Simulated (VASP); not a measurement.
# Gap, carriers and strain in BaC2, part 10 of 10

Wanted: where the band edges of BaC2 lie, how heavy the carriers are and how strain moves the gap. The start is a computed cell from the Materials Project.

VASP 6.6.1, plane waves and PAW; the level of theory is named at each step.

So far. Step 22 (Bands of the strained cell): The run ends at a pressure of -2.90 GPa, with forces up to 0.0033 eV/Å.

**24. Bands of the strained cell**

Level of this step: LDA; plane waves and PAW (Ba_sv, C) (VASP).

File INCAR:

```
SYSTEM = BaC2
PREC = Accurate
ENCUT = 520
EDIFF = 1E-06
NELM = 100
ISMEAR = 0
SIGMA = 0.02
LREAL = .FALSE.
ALGO = Normal
GGA = CA
NBANDS = 22
LORBIT = 11
LWAVE = .FALSE.
LCHARG = .FALSE.
KPAR = 4
ISIF = 2
```

File POSCAR:

```
BaC2
1.0
   -2.2035210000      2.2035210000      3.6526654650
    2.2035210000     -2.2035210000      3.6526654650
    2.2035210000      2.2035210000     -3.6526654650
Ba C
1 2
Direct
    0.0000000000      0.0000000000      0.0000000000
    0.5861133868      0.5861133868      0.0000000000
    0.4138866132      0.4138866132      0.0000000000
```

File KPOINTS:

```
Automatic mesh
0
Gamma
10 10 10
0 0 0
```

File KPOINTS_OPT:

```
Line mode
16
Line-mode
Reciprocal
  0.00000000   0.00000000   0.00000000 GAMMA
  0.50000000  -0.50000000   0.00000000 X

  0.50000000  -0.50000000   0.00000000 X
  0.50000000  -0.50000000   0.18196363 Y

  0.50000000  -0.50000000   0.18196363 Y
  0.34098182  -0.34098182   0.34098182 S

  0.34098182  -0.34098182   0.34098182 S
  0.00000000   0.00000000   0.00000000 GAMMA

  0.00000000   0.00000000   0.00000000 GAMMA
  0.50000000   0.50000000  -0.50000000 Z

  0.50000000   0.50000000  -0.50000000 Z
  0.65901818   0.34098182  -0.34098182 S1

  0.65901818   0.34098182  -0.34098182 S1
  0.50000000   0.00000000   0.00000000 N

  0.50000000   0.00000000   0.00000000 N
  0.75000000  -0.25000000  -0.25000000 P

  0.75000000  -0.25000000  -0.25000000 P
  0.81803637   0.18196363  -0.50000000 Y1

  0.81803637   0.18196363  -0.50000000 Y1
  0.50000000   0.50000000  -0.50000000 Z

  0.50000000  -0.50000000   0.00000000 X
  0.75000000  -0.25000000  -0.25000000 P
```

The projector-augmented-wave data sets are Ba_sv and C (LDA family, release 64).

Launch:

```sh
$ mpirun -np 4 vasp_std
```

The program printed:

```text
[... set-up lines as in an earlier step ...]
 entering main loop
       N       E                     dE             d eps       ncg     rms          rms(c)
DAV:   1     0.697174967855E+02    0.69717E+02   -0.77572E+03  4488   0.716E+02
DAV:   2    -0.200538743502E+02   -0.89771E+02   -0.83582E+02  5816   0.152E+02
DAV:   3    -0.251726841727E+02   -0.51188E+01   -0.50750E+01  5850   0.327E+01
DAV:   4    -0.252625310243E+02   -0.89847E-01   -0.89814E-01  5864   0.433E+00
[...]
DAV:  13    -0.217357528795E+02    0.23142E-06   -0.10968E-05  5360   0.148E-02    0.843E-03
DAV:  14    -0.217357517150E+02    0.11645E-05   -0.40211E-06  5076   0.105E-02    0.495E-03
DAV:  15    -0.217357515766E+02    0.13842E-06   -0.40215E-07  2808   0.330E-03
   1 F= -.21735752E+02 E0= -.21735752E+02  d E =-.491571E-22
 Start KPOINTS_OPT (optional k-point list driver)
k-point batch [1-102\176]
       N       E                     dE             ncg
DAV:   1    -0.672947987353E+04   -0.50130E+05     4488
DAV:   2    -0.151707379404E+05   -0.84413E+04     5804
DAV:   3    -0.156340422490E+05   -0.46330E+03     6008
DAV:   4    -0.156410682524E+05   -0.70260E+01     6000
DAV:   5    -0.156411730726E+05   -0.10482E+00     5692
DAV:   6    -0.156411758612E+05   -0.27885E-02     5882
DAV:   7    -0.156411759458E+05   -0.84659E-04     5168
DAV:   8    -0.156411759485E+05   -0.26174E-05     4052
DAV:   9    -0.156411759486E+05   -0.14247E-06     3676
k-point batch [103-176\176]
       N       E                     dE             ncg
DAV:   1     0.928301755071E+04   -0.45556E+05     3256
DAV:   2     0.324371642577E+04   -0.60393E+04     4204
DAV:   3     0.289920330679E+04   -0.34451E+03     4342
DAV:   4     0.289364628528E+04   -0.55570E+01     4236
DAV:   5     0.289354106081E+04   -0.10522E+00     4166
DAV:   6     0.289353827831E+04   -0.27825E-02     4258
DAV:   7     0.289353820271E+04   -0.75595E-04     3924
DAV:   8     0.289353820054E+04   -0.21777E-05     2878
DAV:   9     0.289353820042E+04   -0.11325E-06     2702
```

The job ended after 62 s (4 MPI ranks of Intel Xeon Platinum 8259CL at 2.50GHz (Skylake/Cascade Lake), shared host; peak memory 1.4 GiB; 3.6 min of CPU time).

From OUTCAR (step 24):

```text
  Total       -1.4144212     -1.4144212     -1.6701027      0.0000000      0.0000000      0.0000000
  in kB      -31.9436893    -31.9436893    -37.7180717      0.0000000      0.0000000      0.0000000
  external PRESSURE =     -33.8684834 kB  Pullay stress =       0.0000000 kB

 POSITION                                       TOTAL-FORCE (eV/Angst)
 -----------------------------------------------------------------------------------
      0.00000      0.00000      0.00000         0.000000      0.000000     -0.000000
      0.00000      0.00000      4.28175         0.000000      0.000000     -0.000062
      0.00000      0.00000      3.02358        -0.000000     -0.000000      0.000062
 -----------------------------------------------------------------------------------
    total drift:                                0.000000      0.000000     -0.000000

  FREE ENERGIE OF THE ION-ELECTRON SYSTEM (eV)
  ---------------------------------------------------
  free  energy   TOTEN  =       -21.7357515766 eV

  energy  without entropy=      -21.7357515766  energy(sigma->0) =      -21.73575158

[... 2 parts as in an earlier step ...]

[... 1 further part left out ...]
[key lines of the parts left out:]
E-fermi :   0.1960
```

Electronic bands along the path, in eV, zero at the valence-band top; v1 is the highest filled band, c1 the lowest empty one:

```tsv
point	v4	v3	v2	v1	c1	c2	c3	c4
Γ	-2.33	-1.69	-0.85	-0.85	3.22	3.22	3.66	4.66
X	-2.47	-1.22	-0.90	-0.69	1.49	5.44	6.32	7.76
Y	-2.67	-1.59	-1.22	-0.45	2.72	5.49	5.69	6.80
S	-2.79	-1.79	-1.46	-0.34	4.23	4.94	5.91	6.75
Γ	-2.33	-1.69	-0.85	-0.85	3.22	3.22	3.66	4.66
Z	-2.80	-0.99	-0.99	-0.20	2.62	5.79	6.40	6.40
S1	-2.79	-1.79	-1.46	-0.34	4.23	4.94	5.91	6.75
N	-3.28	-1.98	-1.65	0.00	4.71	5.20	5.71	5.94
P	-2.96	-1.13	-1.13	-0.02	3.00	3.00	6.60	7.56
Y1	-2.67	-1.59	-1.22	-0.45	2.72	5.49	5.69	6.80
Z	-2.80	-0.99	-0.99	-0.20	2.62	5.79	6.40	6.40
jump to X	-2.47	-1.22	-0.90	-0.69	1.49	5.44	6.32	7.76
P	-2.96	-1.13	-1.13	-0.02	3.00	3.00	6.60	7.56
```

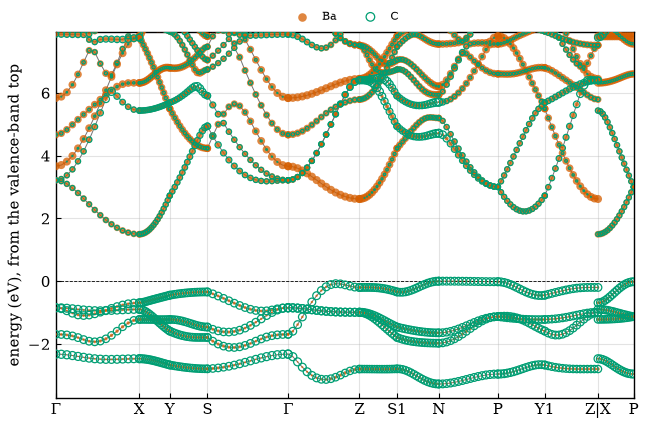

Electronic bands along the path; dots are coloured as in the legend, and their area grows with the weight.

Between step 8 and this run (strain along z 0.5 %) the value for the least gap on mesh and path moves from 1.47 eV to 1.49 eV.

**25. Deformation of the gap**

This step: gap under strain, LDA; plane waves and PAW (VASP 6.6.1).

The slopes are differences of the gaps above.

No new run; the numbers come from the runs before.

Linear strain along the axis, or along all three; slopes differ where strain splits an edge or moves it to another point. Gap under strain:

```tsv
strain	gap at -0.5 % (eV)	gap unstrained (eV)	gap at +0.5 % (eV)	slope under compression (eV per unit strain)	slope under tension (eV per unit strain)
hydrostatic	1.417	1.468	1.517	10.3	9.8
along x	1.454	1.468	1.477	2.8	1.8
along y	1.454	1.468	1.477	2.8	1.8
along z	1.44	1.468	1.495	5.6	5.34
```

**26. Orbitals for bands with HSE06**

This step: PBE; plane waves and PAW (Ba_sv, C) (VASP 6.6.1).

The hybrid starts from PBE orbitals, which saves many expensive cycles.

File INCAR:

```
SYSTEM = BaC2
PREC = Accurate
ENCUT = 520
EDIFF = 1E-05
NELM = 100
ISMEAR = 0
SIGMA = 0.02
LREAL = .FALSE.
ALGO = Normal
GGA = PE
NBANDS = 15
LORBIT = 11
LWAVE = .TRUE.
LCHARG = .FALSE.
KPAR = 4
```

File POSCAR:

```
BaC2
1.0
   -2.2035210000      2.2035210000      3.6344930000
    2.2035210000     -2.2035210000      3.6344930000
    2.2035210000      2.2035210000     -3.6344930000
Ba C
1 2
Direct
    0.0000000000      0.0000000000      0.0000000000
    0.5865157192      0.5865157192      0.0000000000
    0.4134842808      0.4134842808      0.0000000000
```

File KPOINTS:

```
Automatic mesh
0
Gamma
6 6 6
0 0 0
```

Launch:

```sh
$ mpirun -np 4 vasp_std
```

The program printed:

```text
[banner, memory and clock lines left out]
running    4 mpi-ranks, on    1 nodes
 distrk:  each k-point on    1 cores,    4 groups
 distr:  one band on    1 cores,    1 groups

 POSCAR found type information on POSCAR BaC
 POSCAR found :  2 types and       3 ions
|                                                                             |
|               ----> ADVICE to this user running VASP <----                  |
|                                                                             |
|     You enforced a specific xc type in the INCAR file but a different       |
|     [... a line on the potential file left out ...]
|     I HOPE YOU KNOW WHAT YOU ARE DOING!                                     |
|                                                                             |

 LDA part: xc-table for (Slater+PW92), standard interpolation
 POSCAR, INCAR and KPOINTS ok, starting setup
 FFT: planning ... GRIDC
 FFT: planning ... GRID_SOFT
 FFT: planning ... GRID
 WAVECAR not read
 entering main loop
       N       E                     dE             d eps       ncg     rms          rms(c)
DAV:   1     0.833053931331E+02    0.83305E+02   -0.82872E+03   900   0.105E+03
DAV:   2    -0.180022244870E+02   -0.10131E+03   -0.94464E+02  1260   0.195E+02
DAV:   3    -0.235375795815E+02   -0.55354E+01   -0.55175E+01  1265   0.476E+01
DAV:   4    -0.236221835765E+02   -0.84604E-01   -0.84578E-01  1269   0.578E+00
DAV:   5    -0.236236444549E+02   -0.14609E-02   -0.14608E-02  1239   0.587E-01    0.903E+00
DAV:   6    -0.202157844985E+02    0.34079E+01   -0.70491E+00  1089   0.136E+01    0.445E+00
DAV:   7    -0.200230062591E+02    0.19278E+00   -0.19628E+00  1362   0.750E+00    0.195E+00
DAV:   8    -0.200501866354E+02   -0.27180E-01   -0.29188E-01  1096   0.317E+00    0.630E-01
DAV:   9    -0.200404722120E+02    0.97144E-02   -0.58909E-02  1152   0.151E+00    0.108E-01
DAV:  10    -0.200421216208E+02   -0.16494E-02   -0.61627E-03  1219   0.462E-01    0.116E-01
DAV:  11    -0.200426309954E+02   -0.50937E-03   -0.93177E-04  1159   0.196E-01    0.168E-02
DAV:  12    -0.200426306089E+02    0.38651E-06   -0.39313E-05  1173   0.415E-02
   1 F= -.20042631E+02 E0= -.20042631E+02  d E =-.208569E-21
 writing wavefunctions
```

Elapsed: 9 s, on 4 MPI ranks; peak memory 0.85 GiB; 30 s of CPU time.

From OUTCAR (step 26):

```text
   k-points           NKPTS =     30   k-points in BZ     NKDIM =     30   number of bands    NBANDS=     15

   NELECT =      18.0000    total number of electrons

 E-fermi :   0.5358

 k-point     1 :       0.0000    0.0000    0.0000
  band No.  band energies     occupation
    ...
      5     -10.6988      2.00000
      6      -2.1245      2.00000
      7      -1.2281      2.00000
      8      -0.4362      2.00000
      9      -0.4362      2.00000
     10       3.7010      0.00000
     11       3.7010      0.00000
     12       4.2413      0.00000
     13       5.1897      0.00000
     14       6.3079      0.00000
    ...

  Total       -0.0360333     -0.0360333      0.5656759      0.0000000     -0.0000000      0.0000000
  in kB       -0.8178551     -0.8178551     12.8392625      0.0000000     -0.0000000      0.0000000
  external PRESSURE =       3.7345174 kB  Pullay stress =       0.0000000 kB

 POSITION                                       TOTAL-FORCE (eV/Angst)
 -----------------------------------------------------------------------------------
      0.00000      0.00000      0.00000         0.000000      0.000000     -0.000000
      0.00000      0.00000      4.26337        -0.000000     -0.000000      0.508115
      0.00000      0.00000      3.00561        -0.000000     -0.000000     -0.508115
 -----------------------------------------------------------------------------------
    total drift:                               -0.000000     -0.000000      0.000000

  FREE ENERGIE OF THE ION-ELECTRON SYSTEM (eV)
  ---------------------------------------------------
  free  energy   TOTEN  =       -20.0426306089 eV

  energy  without entropy=      -20.0426306089  energy(sigma->0) =      -20.04263061

[... 6 parts as in an earlier step ...]

[... 10 further parts left out ...]
```

The PAW data sets were made with LDA, a small mismatch for this functional.

Numbers from this step:

```
SCF cycles                     : 12
bands                          : 15
irreducible k-points           : 30
free energy (TOTEN)            : -20.04 eV
Fermi energy                   : 0.5358 eV
pressure                       : 0.3735 GPa
least direct gap at k          : 0.5, 0.5, 0
gap on the k-mesh              : 1.629 eV
least direct gap on the k-mesh : 2.318 eV
```

Force by atom:

```tsv
atom	x (eV/Å)	y (eV/Å)	z (eV/Å)	size
Ba1	0.000	0.000	0.000	0.000
C2	0.000	0.000	0.508	0.508
C3	0.000	0.000	-0.508	0.508
```

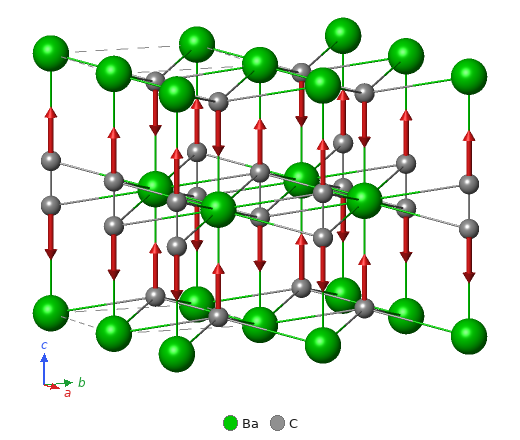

Force as arrows, the longest 0.508 eV/Å. 2×2×1 conventional cells are drawn. Some periodic images of atoms are drawn too.

**27. Bands with HSE06**

This step: HSE06; plane waves and PAW (Ba_sv, C) (VASP 6.6.1).

A quarter of screened exact exchange corrects much of the semilocal gap error; its cost forces a coarser mesh.

File INCAR:

```
SYSTEM = BaC2
PREC = Accurate
ENCUT = 520
EDIFF = 1E-06
NELM = 100
ISMEAR = 0
SIGMA = 0.02
LREAL = .FALSE.
ALGO = Normal
LHFCALC = .TRUE.
AEXX = 0.25
GGA = PE
HFSCREEN = 0.2
LASPH = .TRUE.
NBANDS = 15
PRECFOCK = Fast
LORBIT = 11
LWAVE = .FALSE.
LCHARG = .FALSE.
KPAR = 4
ISIF = 2
```

POSCAR is that of step 26.

KPOINTS is that of step 26.

File KPOINTS_OPT:

```
Line mode
8
Line-mode
Reciprocal
  0.00000000   0.00000000   0.00000000 GAMMA
  0.00000000   0.00000000   0.50000000 X

  0.00000000   0.00000000   0.50000000 X
 -0.18378782   0.18378782   0.50000000 Y

 -0.18378782   0.18378782   0.50000000 Y
 -0.34189391   0.34189391   0.34189391 S

 -0.34189391   0.34189391   0.34189391 S
  0.00000000   0.00000000   0.00000000 GAMMA

  0.00000000   0.00000000   0.00000000 GAMMA
  0.50000000   0.50000000  -0.50000000 Z

  0.50000000   0.50000000  -0.50000000 Z
  0.34189391   0.65810609  -0.34189391 S1

  0.34189391   0.65810609  -0.34189391 S1
  0.00000000   0.50000000   0.00000000 N

  0.00000000   0.50000000   0.00000000 N
  0.25000000   0.25000000   0.25000000 P

  0.25000000   0.25000000   0.25000000 P
  0.50000000   0.50000000  -0.18378782 Y1

  0.50000000   0.50000000  -0.18378782 Y1
  0.50000000   0.50000000  -0.50000000 Z

  0.00000000   0.00000000   0.50000000 X
  0.25000000   0.25000000   0.25000000 P
```

The WAVECAR or CHGCAR of an earlier step is read.

Launch:

```sh
$ mpirun -np 4 vasp_std
```

The program printed:

```text
[banner, memory and clock lines left out]
running    4 mpi-ranks, on    1 nodes
 distrk:  each k-point on    1 cores,    4 groups
 distr:  one band on    1 cores,    1 groups

 POSCAR found type information on POSCAR BaC
 POSCAR found :  2 types and       3 ions
 [... a notice as in an earlier step ...]

 LDA part: xc-table for (Slater+PW92), standard interpolation
 found WAVECAR, reading the header
 POSCAR, INCAR and KPOINTS ok, starting setup
 FFT: planning ... GRIDC
 FFT: planning ... GRID_SOFT
 FFT: planning ... GRID
 reading WAVECAR
 the WAVECAR file was read successfully
 initial charge from wavefunction
 entering main loop
       N       E                     dE             d eps       ncg     rms          rms(c)
DAV:   1    -0.228707696238E+02   -0.22871E+02   -0.38918E-01   942   0.473E+00    0.582E-01
DAV:   2    -0.228747045106E+02   -0.39349E-02   -0.20204E-02  1245   0.911E-01    0.443E-01
DAV:   3    -0.228741373486E+02    0.56716E-03   -0.92717E-04  1250   0.222E-01    0.255E-01
DAV:   4    -0.228738792304E+02    0.25812E-03   -0.17932E-04  1222   0.111E-01    0.146E-01
DAV:   5    -0.228737989208E+02    0.80310E-04   -0.65592E-05  1208   0.634E-02    0.822E-02
DAV:   6    -0.228737763413E+02    0.22579E-04   -0.22539E-05  1406   0.348E-02    0.453E-02
DAV:   7    -0.228737701698E+02    0.61715E-05   -0.52930E-06  1272   0.180E-02    0.258E-02
DAV:   8    -0.228737686518E+02    0.15180E-05   -0.17077E-06  1042   0.107E-02    0.147E-02
DAV:   9    -0.228737684633E+02    0.18847E-06   -0.76172E-07   940   0.735E-03
   1 F= -.22873768E+02 E0= -.22873768E+02  d E =-.241082E-30
 Start KPOINTS_OPT (optional k-point list driver)
k-point batch [1-30\88]
       N       E                     dE             ncg
DAV:   1    -0.189237501589E+04   -0.15489E+05      900
DAV:   2    -0.491293232788E+04   -0.30206E+04     1161
DAV:   3    -0.520080194503E+04   -0.28787E+03     1274
DAV:   4    -0.520705098193E+04   -0.62490E+01     1409
DAV:   5    -0.520715314022E+04   -0.10216E+00     1401
DAV:   6    -0.520715477617E+04   -0.16360E-02     1333
DAV:   7    -0.520715480028E+04   -0.24101E-04     1105
DAV:   8    -0.520715480073E+04   -0.45629E-06      898
[...]
k-point batch [61-88\88]
       N       E                     dE             ncg
DAV:   1    -0.725698744967E+03   -0.18364E+05      840
DAV:   2    -0.352615961646E+04   -0.28005E+04     1079
DAV:   3    -0.380047799977E+04   -0.27432E+03     1252
DAV:   4    -0.380598025762E+04   -0.55023E+01     1280
DAV:   5    -0.380608050482E+04   -0.10025E+00     1344
DAV:   6    -0.380608234209E+04   -0.18373E-02     1221
DAV:   7    -0.380608236905E+04   -0.26954E-04     1100
DAV:   8    -0.380608236973E+04   -0.68240E-06      883
```

Run time: 57 min. Hardware: 4 MPI ranks; peak memory 1.8 GiB.

From OUTCAR (step 27):

```text
   k-points           NKPTS =     30   k-points in BZ     NKDIM =    216   number of bands    NBANDS=     15

   NELECT =      18.0000    total number of electrons

  exchange ACFDT corr.  =         0.00000000  see jH, gK, PRB 81, 115126

 E-fermi :  -0.4188

 k-point     1 :       0.0000    0.0000    0.0000
  band No.  band energies     occupation
    ...
      5     -12.0334      2.00000
      6      -3.2520      2.00000
      7      -2.3073      2.00000
      8      -1.1129      2.00000
      9      -1.1129      2.00000
     10       4.1543      0.00000
     11       4.1543      0.00000
     12       4.6652      0.00000
     13       5.5947      0.00000
     14       6.8330      0.00000
    ...

  Total       -0.2043640     -0.2043640     -0.6639454      0.0000000     -0.0000000      0.0000000
  in kB       -4.6384914     -4.6384914    -15.0697034      0.0000000     -0.0000000      0.0000000
  external PRESSURE =      -8.1155621 kB  Pullay stress =       0.0000000 kB

 POSITION                                       TOTAL-FORCE (eV/Angst)
 -----------------------------------------------------------------------------------
      0.00000      0.00000      0.00000        -0.000000     -0.000000     -0.000000
      0.00000      0.00000      4.26337        -0.000000     -0.000000     -0.328614
      0.00000      0.00000      3.00561         0.000000      0.000000      0.328614
 -----------------------------------------------------------------------------------
    total drift:                               -0.000000      0.000000      0.000000

  FREE ENERGIE OF THE ION-ELECTRON SYSTEM (eV)
  ---------------------------------------------------
  free  energy   TOTEN  =       -22.8737684633 eV

  energy  without entropy=      -22.8737684633  energy(sigma->0) =      -22.87376846

[... 7 parts as in an earlier step ...]

[... 9 further parts left out ...]
```

This step gave:

- SCF cycles: 9
- free energy (TOTEN): -22.87 eV
- Fermi energy: -0.4188 eV
- pressure: -0.8116 GPa
- least gap on mesh and path: 2.908 eV
- least direct gap on mesh and path: 3.508 eV
- valence top at k: 0, 0.5, 0
- least direct gap at k: 0, 0, 0.5

The electronic bands at the labelled points (eV, zero at the valence-band top; v1 is the highest filled band, c1 the lowest empty one):

```tsv
point	v4	v3	v2	v1	c1	c2	c3	c4
Γ	-2.68	-1.73	-0.54	-0.54	4.73	4.73	5.24	6.17
X	-2.82	-0.96	-0.73	-0.60	2.91	7.22	7.90	9.49
Y	-3.00	-1.34	-0.95	-0.47	4.20	7.11	7.50	8.44
S	-3.12	-1.52	-1.19	-0.37	5.79	6.52	7.63	8.59
Γ	-2.68	-1.73	-0.54	-0.54	4.73	4.73	5.24	6.17
Z	-3.14	-0.71	-0.71	-0.21	4.12	7.42	8.07	8.28
S1	-3.12	-1.52	-1.19	-0.37	5.79	6.52	7.63	8.59
N	-3.62	-1.75	-1.38	0.00	6.29	6.83	7.45	7.63
P	-3.35	-0.85	-0.85	-0.02	4.53	4.53	8.19	9.24
Y1	-3.00	-1.34	-0.95	-0.47	4.20	7.11	7.50	8.44
Z	-3.14	-0.71	-0.71	-0.21	4.12	7.42	8.07	8.28
jump to X	-2.82	-0.96	-0.73	-0.60	2.91	7.22	7.90	9.49
P	-3.35	-0.85	-0.85	-0.02	4.53	4.53	8.19	9.24
```

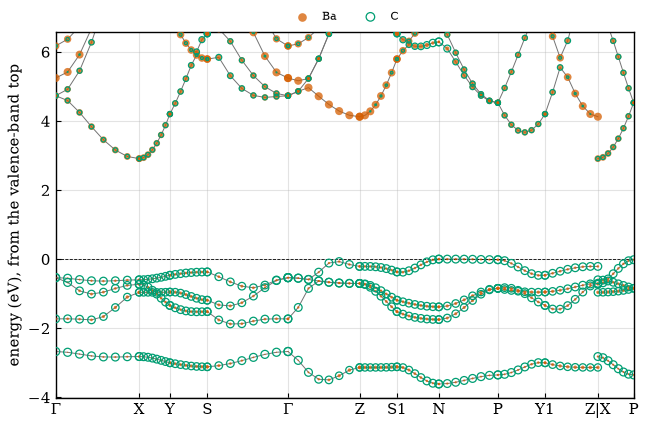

Electronic bands along the path; dots are coloured as in the legend, and their area grows with the weight.

Force by atom:

```tsv
atom	x (eV/Å)	y (eV/Å)	z (eV/Å)	size
Ba1	0.000	0.000	0.000	0.000
C2	0.000	0.000	-0.329	0.329
C3	0.000	0.000	0.329	0.329
```

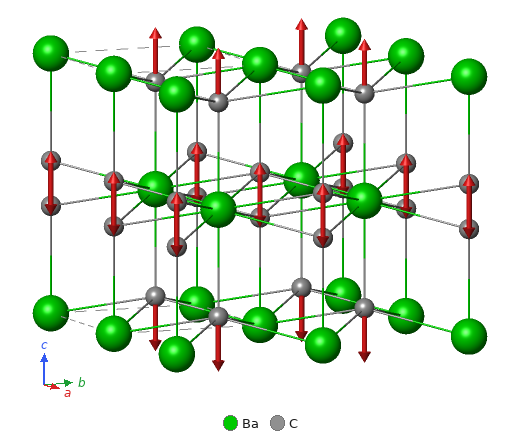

Force as arrows, the longest 0.329 eV/Å. 2×2×1 conventional cells are drawn. Some periodic images of atoms are drawn too.

**28. Summary of results**

```
gap, LDA                                                               : 1.47 eV
gap with spin-orbit coupling                                           : 1.46 eV
gap, HSE06 without spin-orbit coupling                                 : 2.91 eV
electron masses, over edge bands and x, y, z, with spin-orbit coupling : 0.39 to 0.58 electron masses
hole masses, over edge bands and x, y, z, with spin-orbit coupling     : 0.47 to 137 electron masses
mean electronic dielectric constant                                    : 3.53
```

**Reading.** In this I4/mmm structure, which need not be the stable phase, the LDA gap is 1.47 eV and indirect; the smallest direct gap is 2.18 eV. Spin-orbit coupling changes the gap by -0.00 eV. HSE06, on a coarser mesh, gives 2.91 eV, 1.44 eV more. The two step lengths give masses within 8 % of each other, so the edges are near parabolic along x, y and z; other directions were not tested. Stretching all axes by 0.5 % moves the gap by +49 meV. Where a small direct gap sets a mass, a semilocal functional that makes the gap too small makes the mass too light; phonons, excitons and temperature are left out.

[Lines on the potential files, build, host, timing and source positions are cut from VASP's logs without a mark.]

[Logs are printed without paths, hosts, clocks, repeated set-up lines and the standing remarks that a program may print on its own settings, such as how far it seeks lower states.]

[Hosts, paths, dates, database ids (printed as entryN), source tags and the programs' standing remarks are cut or masked in the printed files.]

[In band tables of VASP the shares of atoms and orbitals are scaled to a sum of 1 inside the atoms' spheres.]
